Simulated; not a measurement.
# Formation energy of Cs_Ca in CaO

Cs on a Ca site (Cs_Ca) in CaO (Fm3̄m), in a supercell of 54 atoms, by r²SCAN. Formation energies are given with chemical potentials of the pure elements. For Ca that is the Ca-rich limit. Other conditions shift all charge states alike, by an amount that depends on the compounds of Cs too. Each straight piece belongs to one charge state, whose charge is the slope; dots mark the transition levels.

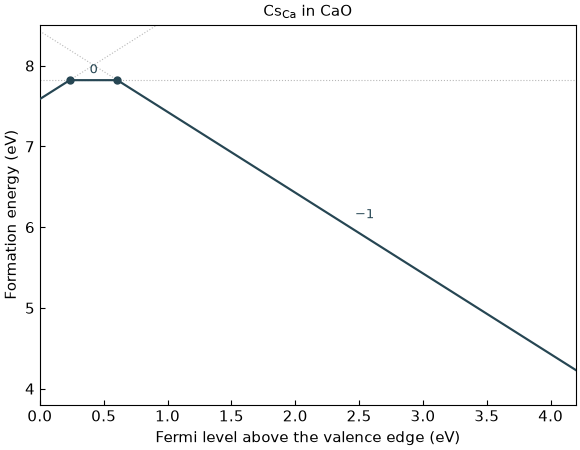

As the Fermi level rises through the gap, the lowest state goes +1 → 0 → −1. The transition levels are ε(+1/0) = 0.23 eV and ε(0/−1) = 0.61 eV above the valence edge.

Charge states from +1 to −1 were run. The corrections for finite cell size reach 0.34 eV. The gap is 4.20 eV in r²SCAN, as a rule still less than the measured one. Cs is taken from the pure element. If one of its compounds is more stable under these conditions, the defect costs more, by the same amount in every charge state.

Values given without a source come from calculations.

Measured cost of this study's runs, whether or not they are used above, all on 4 threads of Arm Neoverse V2, shared host:

| run | level | formula | atoms | charge | k-mesh | cutoff | runs | wall time |
| --- | --- | --- | --- | --- | --- | --- | --- | --- |
| relaxation of atoms | r2SCAN | CsCa26O27 | 54 | -1 | 1×1×1 | 500 eV | 1 | 78 s |
| relaxation of atoms | r2SCAN, spin-polarised | CsCa26O27 | 54 | 0 | 1×1×1 | 500 eV | 1 | 7.2 min |
| relaxation of atoms | r2SCAN | CsCa26O27 | 54 | +1 | 1×1×1 | 500 eV | 1 | 2.6 min |
| relaxation of atoms | r2SCAN, spin-polarised | CsCa26O27 | 54 | +1 | 1×1×1 | 500 eV | 1 | 5 min |
| SCF and bands | r2SCAN | CaO | 2 | 0 | 3×3×3 | 500 eV | 1 | 0.96 s |
| SCF, from a saved state | r2SCAN | CsCa26O27 | 54 | -1 | 2×2×2 | 500 eV | 1 | 94 s |
| SCF, from a saved state | r2SCAN, spin-polarised | CsCa26O27 | 54 | 0 | 2×2×2 | 500 eV | 3 | 5 to 6.6 min each |
| SCF and fields at the nuclei, from a saved state | r2SCAN, spin-polarised | CsCa26O27 | 54 | 0 | 2×2×2 | 500 eV | 1 | 5.2 min |
| SCF, from a saved state | r2SCAN | CsCa26O27 | 54 | +1 | 2×2×2 | 500 eV | 1 | 1.9 min |
| SCF and fields at the nuclei, from a saved state | r2SCAN, spin-polarised | CsCa26O27 | 54 | +1 | 2×2×2 | 500 eV | 1 | 3.9 min |
| SCF and bands | r2SCAN | CaO | 2 | 0 | 6×6×6 | 500 eV | 1 | 1.2 s |
| place-levels (post-processing) | r2SCAN | CsCa26O27 | 54 | 0 | – | – | 1 | 0.38 s |

Each time is that of one step. Some steps read the files of earlier runs, which need not all be listed here.
